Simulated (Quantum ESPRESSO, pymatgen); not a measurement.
# Which functional gets the lattice constants of Nb₃Sn right?

Nb₃Sn in the cubic space group Pm3̄n; a = 5.273 Å, as measured (Journal of the Less-Common Metals 87, 109 (1982)). The cell and the atoms were relaxed at zero pressure with seven functionals in Quantum ESPRESSO.

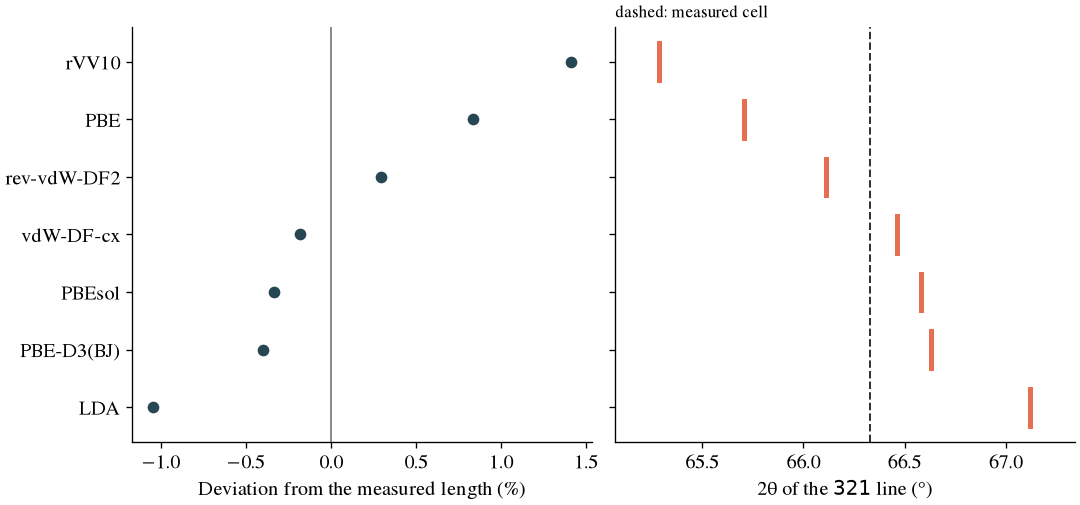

vdW-DF-cx comes closest to the measured volume (−0.5 %); LDA gives the smallest cell (−3.1 %) and rVV10 the largest (+4.3 %). LDA, PBEsol and PBE follow in their usual order: LDA binds most strongly, PBE least. The dispersion correction in PBE-D3(BJ) makes the cell's volume 3.6 % smaller than with PBE alone. In a powder pattern that matters: with Cu Kα radiation (1.5418 Å) the (321) line stands at 66.33° for the measured cell and between 65.29° and 67.12° for the computed ones, a smaller cell giving the larger angle. The computed cells leave out thermal expansion and zero-point motion, which usually make a real cell slightly larger; the temperature of the measurement isn't recorded.

| functional | a (Å) | volume (%) |
| --- | --- | --- |
| measured | 5.273 |  |
| LDA | 5.218 | −3.1 |
| PBE-D3(BJ) | 5.252 | −1.2 |
| PBEsol | 5.255 | −1.0 |
| vdW-DF-cx | 5.263 | −0.5 |
| rev-vdW-DF2 | 5.288 | +0.9 |
| PBE | 5.317 | +2.5 |
| rVV10 | 5.347 | +4.3 |

Wall times of the underlying runs (Nb3Sn), on shared hosts:

| program | run | level | atoms | k-mesh | cutoff | hardware | wall time |
| --- | --- | --- | --- | --- | --- | --- | --- |
| pymatgen | X-ray powder pattern | – | – | – | – | 8 threads of Arm Neoverse V1 | 2.9 s |
| Quantum ESPRESSO's pw.x | cell relaxation | PBE | 8 | 6×6×6 | 544.2 eV | 8 MPI ranks of Arm Neoverse V1 | 2.1 min |
| Quantum ESPRESSO's pw.x | cell relaxation | PBEsol | 8 | 6×6×6 | 544.2 eV | 8 MPI ranks of Arm Neoverse V1 | 1.7 min |
| Quantum ESPRESSO's pw.x | cell relaxation | LDA | 8 | 6×6×6 | 544.2 eV | 8 MPI ranks of Arm Neoverse V1 | 1.8 min |
| Quantum ESPRESSO's pw.x | cell relaxation | PBE-D3(BJ) | 8 | 6×6×6 | 544.2 eV | 8 MPI ranks of Arm Neoverse V1 | 2.1 min |
| Quantum ESPRESSO's pw.x | cell relaxation | vdW-DF-cx | 8 | 6×6×6 | 544.2 eV | 8 MPI ranks of Arm Neoverse V1 | 2.1 min |
| Quantum ESPRESSO's pw.x | cell relaxation | rVV10 | 8 | 6×6×6 | 544.2 eV | 8 MPI ranks of Arm Neoverse V1 | 2.5 min |
| Quantum ESPRESSO's pw.x | cell relaxation | rev-vdW-DF2 | 8 | 6×6×6 | 544.2 eV | 8 MPI ranks of Arm Neoverse V1 | 2.7 min |

[This study's Quantum ESPRESSO runs used version 7.5.]
